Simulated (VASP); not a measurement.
# Run report: SiO2, Born-charge calculation (part 1 of 3)

- system: SiO2 (6 atoms in the cell)
- method: Kohn-Sham DFT of a periodic cell, LDA, VASP PAW LDA potentials, minimal, no spin polarisation (VASP 6.6.1)

The structure derives from an entry of the Crystallography Open Database.

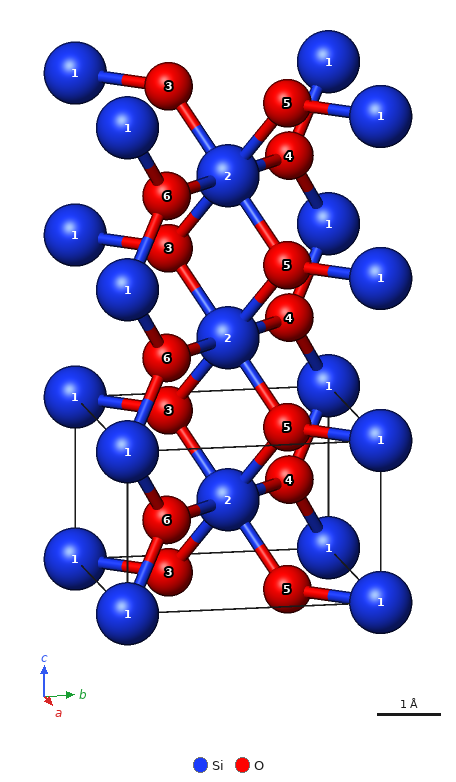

**Figure 1.** The structure as given in the input (ball-and-stick view of the cell of the calculation, repeated 1 × 1 × 3, seen slightly off an axis; atoms are numbered from 1 in the order of the input). Near neighbours in the crystal (not all of them lie inside the picture): Si has 6 O at 1.76 to 1.79 Å; O has 3 Si at 1.76 to 1.79 Å.

Results in brief

```tsv
quantity	value
outcome	converged
space group (tolerance 0.01 Å)	P4₂/mnm (136)
electrons treated	32
Fermi energy of the self-consistent step	8.480 eV
gap on the k-point mesh	5.78 eV
ε∞ (xx, yy, zz)	3.36, 3.36, 3.53
hardware	1 thread of Intel Xeon (Granite Rapids), 64 GiB of memory available, shared host
wall time	6 min
peak memory	0.52 GiB
```

INCAR
```
SYSTEM = SiO2
PREC = Accurate
ENCUT = 600
EDIFF = 1E-8
ISMEAR = 0
SIGMA = 0.02
LREAL = .False.
LASPH = .True.
NELM = 80
ALGO = Fast
ISIF = 2
LWAVE = .False.
LCHARG = .False.
LEPSILON = .True.
IBRION = 8
NSW = 1
```

KPOINTS
```
Automatic mesh
0
Gamma
  6 6 8
  0 0 0
```

POSCAR
```
SiO2
1.0
    4.1540100000      0.0000000000      0.0000000000
    0.0000000000      4.1540100000      0.0000000000
    0.0000000000      0.0000000000      2.6659500000
Si O
2 4
Direct
    0.0000000000      0.0000000000      0.0000000000
    0.5000000000      0.5000000000      0.5000000000
    0.3053900000      0.3053900000      0.0000000000
    0.1946100000      0.8053900000      0.5000000000
    0.6946100000      0.6946100000      0.0000000000
    0.8053900000      0.1946100000      0.5000000000
```

Command:
```bash
cat potpaw_LDA.64/Si/POTCAR potpaw_LDA.64/O/POTCAR > POTCAR
mpirun -np 1 vasp_std > vasp.out
```

OSZICAR
```
N       E                     dE             d eps       ncg     rms          rms(c)
DAV:   1     0.171276986903E+03    0.17128E+03   -0.19833E+04  2032   0.173E+03
DAV:   2    -0.496963532453E+02   -0.22097E+03   -0.21225E+03  2692   0.342E+02
DAV:   3    -0.568461894663E+02   -0.71498E+01   -0.71305E+01  2400   0.651E+01
DAV:   4    -0.569031150978E+02   -0.56926E-01   -0.56862E-01  2376   0.653E+00
DAV:   5    -0.569037583233E+02   -0.64323E-03   -0.64314E-03  2324   0.678E-01    0.180E+01
RMM:   6    -0.519828863763E+02    0.49209E+01   -0.17757E+01  2000   0.280E+01    0.773E+00
RMM:   7    -0.520232562898E+02   -0.40370E-01   -0.22888E+00  2000   0.934E+00    0.342E+00
RMM:   8    -0.519866280659E+02    0.36628E-01   -0.16447E-01  2000   0.383E+00    0.701E-01
RMM:   9    -0.519868792308E+02   -0.25116E-03   -0.22700E-02  2014   0.133E+00    0.269E-01
RMM:  10    -0.519872008054E+02   -0.32157E-03   -0.12244E-02  2000   0.720E-01    0.176E-01
[... 149 further cycles ...]
RMM:   4    -0.350654420141E+00   -0.22710E-02   -0.98824E-04  5164   0.208E-01    0.227E-02
RMM:   5    -0.350566752928E+00    0.87667E-04   -0.39962E-05  6039   0.441E-02    0.317E-03
RMM:   6    -0.350598189906E+00   -0.31437E-04   -0.14695E-06  6240   0.564E-03    0.965E-04
RMM:   7    -0.350595638631E+00    0.25513E-05   -0.28160E-07  6252   0.127E-03    0.142E-04
RMM:   8    -0.350596010964E+00   -0.37233E-06   -0.60246E-08  6265   0.447E-04    0.684E-05
RMM:   9    -0.350595951116E+00    0.59847E-07   -0.45069E-08  6056   0.361E-04    0.180E-05
RMM:  10    -0.350596365023E+00   -0.41391E-06   -0.56590E-08  6254   0.343E-04    0.448E-06
RMM:  11    -0.350596324287E+00    0.40736E-07    0.68863E-09  6541   0.330E-04    0.122E-06
RMM:  12    -0.350596319408E+00    0.48787E-08   -0.15595E-07  6859   0.328E-04    0.320E-07
RMM:  13    -0.350596323656E+00   -0.42482E-08    0.60428E-09  6979   0.328E-04    0.214E-07
 Linear response finished
```

Parts of OUTCAR
```
SYSTEM = SiO2
   PREC = Accurate
   ENCUT = 600
   EDIFF = 1E-8
   ISMEAR = 0
   LREAL = .False.
   LASPH = .True.
   NELM = 80
   ISIF = 2
   LEPSILON = .True.
   IBRION = 8
   NSW = 1

 ion  position               nearest neighbor table
   1  0.000  0.000  0.000-   4 1.76   6 1.76   4 1.76   6 1.76   5 1.79   3 1.79
   2  0.500  0.500  0.500-   3 1.76   5 1.76   3 1.76   5 1.76   4 1.79   6 1.79
   3  0.305  0.305  0.000-   2 1.76   2 1.76   1 1.79
   4  0.195  0.805  0.500-   1 1.76   1 1.76   2 1.79
   5  0.695  0.695  0.000-   2 1.76   2 1.76   1 1.79
   6  0.805  0.195  0.500-   1 1.76   1 1.76   2 1.79

  LATTYP: Found a simple tetragonal cell.
 ALAT       =     4.1540100000
 C/A-ratio  =     0.6417774632

  Lattice vectors:

 A1 = (   4.1540100000,   0.0000000000,   0.0000000000)
 A2 = (   0.0000000000,   4.1540100000,   0.0000000000)
 A3 = (   0.0000000000,   0.0000000000,   2.6659500000)

Analysis of symmetry for initial positions (statically):
=====================================================================
 Subroutine PRICEL returns:
 Original cell was already a primitive cell.

 Routine SETGRP: Setting up the symmetry group for a
 simple tetragonal supercell.

 Subroutine GETGRP returns: Found 16 space group operations
 (whereof  8 operations were pure point group operations)
 out of a pool of 16 trial point group operations.

The static configuration has the point symmetry D_2h.
 The point group associated with its full space group is D_4h.

Analysis of symmetry for dynamics (positions and initial velocities):
=====================================================================
 Subroutine PRICEL returns:
 Original cell was already a primitive cell.

 Routine SETGRP: Setting up the symmetry group for a
 simple tetragonal supercell.

 Subroutine GETGRP returns: Found 16 space group operations
 (whereof  8 operations were pure point group operations)
 out of a pool of 16 trial point group operations.

The dynamic configuration has the point symmetry D_2h.
 The point group associated with its full space group is D_4h.

 Subroutine INISYM returns: Found 16 space group operations
 (whereof  8 operations are pure point group operations),
 and found     1 'primitive' translations

----------------------------------------------------------------------------------------

                                     Primitive cell

  volume of cell :      46.0031

  direct lattice vectors                    reciprocal lattice vectors
     4.154010000  0.000000000  0.000000000     0.240731245  0.000000000  0.000000000
     0.000000000  4.154010000  0.000000000     0.000000000  0.240731245  0.000000000
     0.000000000  0.000000000  2.665950000     0.000000000  0.000000000  0.375100808

  length of vectors
     4.154010000  4.154010000  2.665950000     0.240731245  0.240731245  0.375100808

  position of ions in fractional coordinates (direct lattice)
     0.000000000  0.000000000  0.000000000
     0.500000000  0.500000000  0.500000000
     0.305390000  0.305390000  0.000000000
     0.194610000  0.805390000  0.500000000
     0.694610000  0.694610000  0.000000000
     0.805390000  0.194610000  0.500000000

  ion indices of the primitive-cell ions
   primitive index   ion index
                 1           1
                 2           2
                 3           3
                 4           4
                 5           5
                 6           6

----------------------------------------------------------------------------------------

 KPOINTS: Automatic mesh

Automatic generation of k-mesh.
 Grid dimensions read from file:
 generate k-points for:    6    6    8

 Generating k-lattice:

  Cartesian coordinates                     Fractional coordinates (reciprocal lattice)
     0.040121874  0.000000000  0.000000000     0.166666667  0.000000000  0.000000000
     0.000000000  0.040121874  0.000000000     0.000000000  0.166666667  0.000000000
     0.000000000  0.000000000  0.046887601     0.000000000  0.000000000  0.125000000

  Length of vectors
     0.040121874  0.040121874  0.046887601

  Shift w.r.t. Gamma in fractional coordinates (k-lattice)
     0.000000000  0.000000000  0.000000000

 Subroutine IBZKPT returns following result:
 ===========================================

 Found     50 irreducible k-points:

 Following reciprocal coordinates:
            Coordinates               Weight
  0.000000  0.000000  0.000000      1.000000
  0.166667  0.000000  0.000000      4.000000
  0.333333  0.000000  0.000000      4.000000
  0.500000  0.000000  0.000000      2.000000
  0.166667  0.166667  0.000000      4.000000
  0.333333  0.166667  0.000000      8.000000
  0.500000  0.166667  0.000000      4.000000
  0.333333  0.333333  0.000000      4.000000
  0.500000  0.333333  0.000000      4.000000
  0.500000  0.500000  0.000000      1.000000
  0.000000  0.000000  0.125000      2.000000
  0.166667  0.000000  0.125000      8.000000
  0.333333  0.000000  0.125000      8.000000
  0.500000  0.000000  0.125000      4.000000
  0.166667  0.166667  0.125000      8.000000
  0.333333  0.166667  0.125000     16.000000
  0.500000  0.166667  0.125000      8.000000
  0.333333  0.333333  0.125000      8.000000
  0.500000  0.333333  0.125000      8.000000
  0.500000  0.500000  0.125000      2.000000
  0.000000  0.000000  0.250000      2.000000
  0.166667  0.000000  0.250000      8.000000
  0.333333  0.000000  0.250000      8.000000
  0.500000  0.000000  0.250000      4.000000
 [... further k-points ...]
   k-points           NKPTS =     50   k-points in BZ     NKDIM =     50   number of bands    NBANDS=     20
   number of dos      NEDOS =    301   number of ions     NIONS =      6
   total plane-waves  NPLWV =  31104
   dimension x,y,z NGX =    36 NGY =   36 NGZ =   24
   dimension x,y,z NGXF=    72 NGYF=   72 NGZF=   48
   ions per type =               2   4
   NGX,Y,Z   is equivalent  to a cutoff of  14.41, 14.41, 14.97 a.u.
   NGXF,Y,Z  is equivalent  to a cutoff of  28.81, 28.81, 29.93 a.u.
 SYSTEM =  SiO2
   PREC   = accura    normal or accurate (medium, high low for compatibility)
   ISTART =      0    job   : 0-new  1-cont  2-samecut
   ICHARG =      2    charge: 1-file 2-atom 10-const
   ISPIN  =      1    spin polarized calculation?
   LNONCOLLINEAR =      F non collinear calculations
   LSORBIT =      F    spin-orbit coupling
   LASPH  =      T    aspherical Exc in radial PAW
   ENCUT  =  600.0 eV  44.10 Ry    6.64 a.u.   8.30  8.30  5.32*2*pi/ulx,y,z
   NELM   =     80;   NELMIN=  2; NELMDL= -5     # of ELM steps
   EDIFF  = 0.1E-07   stopping-criterion for ELM
   LREAL  =      F    real-space projection
   EDIFFG = 0.1E-06   stopping-criterion for IOM
   NSW    =      1    number of steps for IOM
   IBRION =      8    ionic relax: 0-MD 1-quasi-New 2-CG
   NFREE  =      0    steps in history (QN), initial steepest desc. (CG)
   ISIF   =      2    stress and relaxation
   ISYM   =      2    0-nonsym 1-usesym 2-fastsym
   POTIM  = 0.5000    time-step for ionic-motion
   TEBEG  =    0.0;   TEEND  =   0.0 temperature during run
   PSTRESS=    0.0 pullay stress
   NELECT =      32.0000    total number of electrons
   NUPDOWN=      -1.0000    fix difference up-down
   EMIN   =  10.00;   EMAX   =-10.00  energy-range for DOS
   EFERMI =   0.00;   METHOD = LEGACY
   ISMEAR =     0;   SIGMA  =   0.02  broadening in eV -4-tet -1-fermi 0-gaus
   EFERMI_NEDOS =   21; number of points for ismear=-14 and -15
   IALGO  =     68    algorithm
   IMIX   =      4    mixing-type and parameters
     AMIX     =   0.40;   BMIX     =  1.00
     AMIX_MAG =   1.60;   BMIX_MAG =  1.00
  volume/ion in A,a.u.               =       7.67        51.74
  Fermi-wavevector in a.u.,A,eV,Ry     =   1.450538  2.741119 28.627484  2.104061
  Thomas-Fermi vector in A             =   2.568139
   LORBIT       =      0    0 simple, 1 ext, 2 COOP (PROOUT), +10 PAW based schemes
   GGA     = CA    functional components
   LHFCALC =     F    Hartree Fock is set to
   AEXX    =    0.0000 exact exchange contribution
   IVDW    =     0    specifies the selected vdW correction
   LEPSILON=     T    determine dielectric tensor
   LRPA    =     F    only Hartree local field effects (RPA)
 non-spin polarized calculation
 RMM-DIIS sequential band-by-band and
 Gauss-broadening in eV      SIGMA  =   0.02
  energy-cutoff  :      600.00
  volume of cell :       46.00
 maximum number of plane-waves:      1556
 NGX is ok and might be reduce to    36
   NGX = 17   NGY = 17   NGZ = 11

--------------------------------------- Ionic step        1  -------------------------------------------

 number of electron      31.9999996 magnetization

 E-fermi :   8.4795     XC(G=0): -12.7973     alpha+bet :-17.0926

 val. band max:        8.2817908567   @ k =   0.0000   0.0000   0.0000
 cond. band min:      14.0638876496   @ k =   0.0000   0.0000   0.0000
 fundamental gap:      5.7820967929
 Fermi energy:         8.4795142035

 k-point     1 :       0.0000    0.0000    0.0000
  band No.  band energies     occupation
      1     -14.2634      2.00000
      2     -10.4509      2.00000
      3     -10.4509      2.00000
      4     -10.1690      2.00000
      5      -2.7524      2.00000
      6       1.6961      2.00000
      7       1.6961      2.00000
      8       1.7635      2.00000
      9       2.7066      2.00000
     10       3.0626      2.00000
     11       5.0402      2.00000
     12       5.0402      2.00000
     13       5.7185      2.00000
     14       7.3744      2.00000
     15       7.3744      2.00000
     16       8.2818      2.00000
     17      14.0639      0.00000
     18      14.6892      0.00000
     19      16.6065      0.00000
     20      16.6065      0.00000

 k-point     2 :       0.1667    0.0000    0.0000
  band No.  band energies     occupation
      1     -14.1123      2.00000
      2     -11.1475      2.00000
      3     -10.3717      2.00000
      4      -9.7993      2.00000
      5      -2.5612      2.00000
      6       0.9464      2.00000
      7       1.7239      2.00000
      8       2.3536      2.00000
      9       2.8202      2.00000
     10       3.6380      2.00000
     11       4.7750      2.00000
     12       5.1066      2.00000
     13       5.7565      2.00000
     14       6.7848      2.00000
     15       7.3262      2.00000
     16       8.0587      2.00000
     17      14.4805      0.00000
     18      14.9477      0.00000
     19      16.6591      0.00000
     20      16.7024      0.00000

 k-point     3 :       0.3333    0.0000    0.0000
  band No.  band energies     occupation
      1     -13.6698      2.00000
      2     -12.0886      2.00000
      3     -10.1586      2.00000
      4      -9.7084      2.00000
      5      -2.0299      2.00000
      6      -0.1919      2.00000
      7       2.4387      2.00000
      8       3.1465      2.00000
      9       3.3105      2.00000
     10       4.1471      2.00000
     11       4.2290      2.00000
     12       5.2854      2.00000
     13       5.4639      2.00000
     14       5.7025      2.00000
     15       7.2149      2.00000
     16       7.5358      2.00000
     17      15.3544      0.00000
     18      15.6103      0.00000
     19      16.9101      0.00000
     20      17.0345      0.00000

 k-point     4 :       0.5000    0.0000    0.0000
  band No.  band energies     occupation
      1     -12.9716      2.00000
      2     -12.9716      2.00000
      3      -9.8898      2.00000
      4      -9.8898      2.00000
      5      -1.2219      2.00000
      6      -1.2219      2.00000
      7       3.6266      2.00000
      8       3.6266      2.00000
      9       3.6427      2.00000
     10       3.6427      2.00000
     11       4.2626      2.00000
     12       4.2626      2.00000
     13       5.5154      2.00000
     14       5.5154      2.00000
     15       7.1934      2.00000
     16       7.1934      2.00000
     17      15.9963      0.00000
     18      15.9964      0.00000
     19      17.1722      0.00000
     20      17.1724      0.00000

 k-point     5 :       0.1667    0.1667    0.0000
  band No.  band energies     occupation
      1     -13.9648      2.00000
      2     -11.3399      2.00000
      3     -10.5602      2.00000
      4      -9.6972      2.00000
      5      -2.3367      2.00000
      6       0.8696      2.00000
      7       1.5852      2.00000
      8       2.6320      2.00000
      9       2.9310      2.00000
     10       3.9720      2.00000
     11       4.7196      2.00000
     12       5.0044      2.00000
     13       5.7492      2.00000
     14       6.4432      2.00000
     15       7.1088      2.00000
     16       7.8688      2.00000
     17      14.7008      0.00000
     18      15.2565      0.00000
     19      16.5275      0.00000
     20      17.1101      0.00000

 [... the levels of 18 k-points are left out ...]

 k-point    24 :       0.5000    0.0000    0.2500
  band No.  band energies     occupation
      1     -12.2720      2.00000
      2     -12.2720      2.00000
      3      -9.7450      2.00000
      4      -9.7450      2.00000
      5      -0.5996      2.00000
      6      -0.5996      2.00000
      7       0.4582      2.00000
      8       0.4582      2.00000
      9       2.8308      2.00000
     10       2.8308      2.00000
     11       4.7675      2.00000
     12       4.7675      2.00000
     13       5.3344      2.00000
     14       5.3344      2.00000
     15       6.8013      2.00000
     16       6.8013      2.00000
     17      17.3761      0.00000
     18      17.3761      0.00000
     19      18.7444      0.00000
     20      18.7637      0.00000

 [... further k-points ...]

  FORCE on cell =-STRESS in cart. coord.  units (eV):
  Direction    XX          YY          ZZ          XY          YZ          ZX
  --------------------------------------------------------------------------------------
  -------------------------------------------------------------------------------------
  Total        0.0108167      0.0108167      0.0099324     -0.0000000      0.0000000      0.0000000
  in kB        0.3767205      0.3767205      0.3459229     -0.0000000      0.0000000      0.0000000
  external PRESSURE =       0.3664546 kB  Pullay stress =       0.0000000 kB

 VOLUME and BASIS-vectors are now :
 -----------------------------------------------------------------------------
  energy-cutoff  :      600.00
  volume of cell :       46.00
      direct lattice vectors                 reciprocal lattice vectors
     4.154010000  0.000000000  0.000000000     0.240731245  0.000000000  0.000000000
     0.000000000  4.154010000  0.000000000     0.000000000  0.240731245  0.000000000
     0.000000000  0.000000000  2.665950000     0.000000000  0.000000000  0.375100808

 POSITION                                       TOTAL-FORCE (eV/Angst)
 -----------------------------------------------------------------------------------
      0.00000      0.00000      0.00000         0.000000      0.000000     -0.000000
      2.07701      2.07701      1.33298         0.000000      0.000000     -0.000000
      1.26859      1.26859      0.00000        -0.000364     -0.000364     -0.000000
      0.80841      3.34560      1.33298         0.000364     -0.000364     -0.000000
      2.88542      2.88542      0.00000         0.000364      0.000364      0.000000
      3.34560      0.80841      1.33298        -0.000364      0.000364      0.000000
 -----------------------------------------------------------------------------------
    total drift:                                0.000000      0.000000     -0.000000

  FREE ENERGIE OF THE ION-ELECTRON SYSTEM (eV)
  ---------------------------------------------------
  free  energy   TOTEN  =       -51.9869892749 eV

  energy  without entropy=      -51.9869892749  energy(sigma->0) =      -51.98698927
```
